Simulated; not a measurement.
# Charge states of H_i in CdP₂

An H interstitial, placed behind a P atom, on its antibonding side (H_i) in CdP₂ (Pna2₁), in a supercell of 72 atoms. The energies are PBEsol results of an electronic-structure code. Formation energies are given with chemical potentials of the pure elements. The solid line is the lowest formation energy, dotted lines continue each charge state, and the slope is the charge.

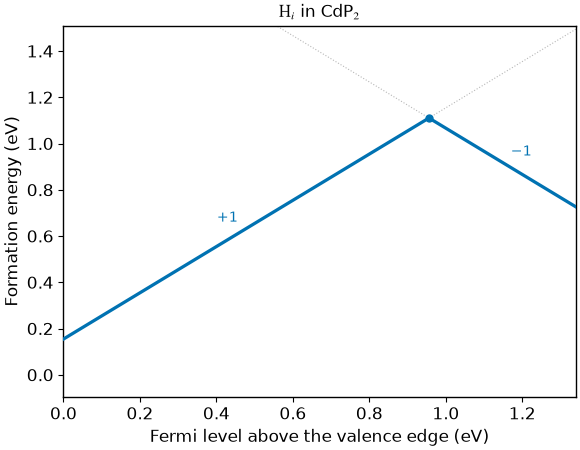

From the valence edge to the conduction edge the lowest charge state goes +1 → −1. The transition level is ε(+1/−1) = 0.96 eV above the valence edge. 0 is never the lowest state: the defect goes from +1 straight to −1, which is called negative-U behaviour.

Charge states from +1 to −1 were run. Only this site was run; in some charge states another one may be lower. Charged states carry corrections for the periodic images and the potential's zero, of up to 0.13 eV. The gap of 1.34 eV is that of PBEsol, which is as a rule too small; with a hybrid functional levels can move by several tenths of an eV too. H is taken from the pure element. If one of its compounds is more stable under these conditions, the defect costs more, by the same amount in every charge state. The host's structure is taken as given; whether CdP₂ has it at room conditions isn't tested.

Unless a measurement is named, the values are calculated.

Measured cost of this study's runs, whether or not they are used above, all on 4 threads of Arm Neoverse V1, shared host:

| run | level | formula | atoms | charge | k-mesh | cutoff | runs | wall time |
| --- | --- | --- | --- | --- | --- | --- | --- | --- |
| relaxation of atoms | PBEsol | Cd24P48H | 73 | -1 | 1×1×1 | 420 eV | 1 | 4.6 min |
| relaxation of atoms | PBEsol, spin-polarised | Cd24P48H | 73 | 0 | 1×1×1 | 420 eV | 1 | 8.4 min |
| relaxation of atoms | PBEsol | Cd24P48H | 73 | +1 | 1×1×1 | 420 eV | 1 | 5.8 min |
| relaxation of atoms | PBEsol | CdP2 | 24 | 0 | 1×1×3 | 420 eV | 1 | 23 s |
| SCF and bands | PBEsol | CdP2 | 12 | 0 | 3×5×6 | 420 eV | 2 | 5.2 to 5.7 min each |
| SCF, from a saved state | PBEsol | Cd24P48H | 73 | -1 | 2×2×2 | 420 eV | 1 | 4.9 min |
| SCF, from a saved state | PBEsol, spin-polarised | Cd24P48H | 73 | 0 | 2×2×2 | 420 eV | 2 | 9.1 to 10 min each |
| SCF and fields at the nuclei, from a saved state | PBEsol, spin-polarised | Cd24P48H | 73 | 0 | 2×2×2 | 420 eV | 1 | 9.4 min |
| SCF, from a saved state | PBEsol | Cd24P48H | 73 | +1 | 2×2×2 | 420 eV | 1 | 5 min |
| SCF | PBEsol | CdP2 | 24 | 0 | 2×2×6 | 420 eV | 1 | 58 s |
| place-levels (post-processing) | PBEsol | Cd24P48H | 73 | 0 | – | – | 1 | 0.39 s |

Each time is that of one step. Some steps read the files of earlier runs, which need not all be listed here.
